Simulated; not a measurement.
# WS₂: electron bands

Tungstenite (WS₂) in the hexagonal space group P6₃/mmc, a = 3.153 Å and c = 12.323 Å. The bands below were computed with PBEsol (a plane-wave cutoff of 420 eV and 6 × 6 × 2 k-points). Dots are the computed points. Zero is the top of the valence band.

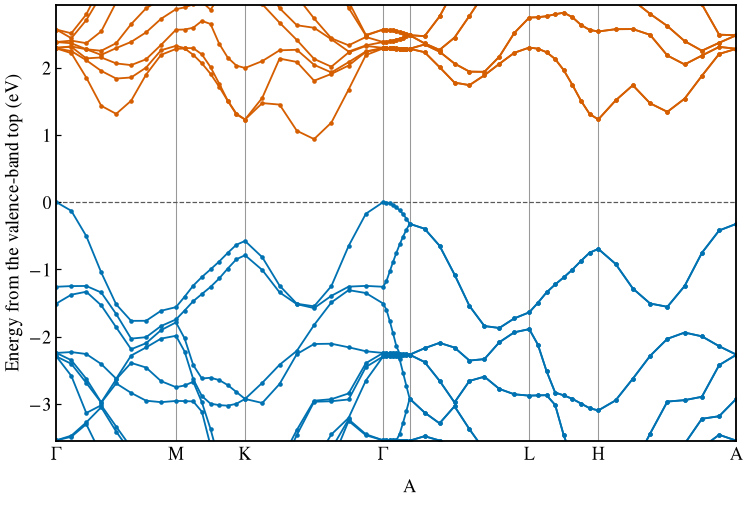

**Where on the path does the valence band peak?** At Γ.

**Where is the bottom of the conduction band?** Between K and Γ (about 50 % of the way from K).

**Is the gap on this path direct, and how large is it?** Indirect, 0.94 eV; the smallest vertical gap is 1.81 eV.

Gaps from PBEsol tend to fall short of measured ones, often by a third or more. The run leaves out spin–orbit coupling, which for W splits and shifts bands noticeably.

What the underlying runs cost (PBEsol, WS2, 6 atoms, k-mesh 6×6×2, cutoff 420 eV), all on 4 threads of Arm Neoverse V2, shared host:

| run | dense mesh | wall time |
| --- | --- | --- |
| SCF | – | 0.99 s |
| SCF, dense-mesh levels and bands, from a saved state | 18×18×4 | 5 s |
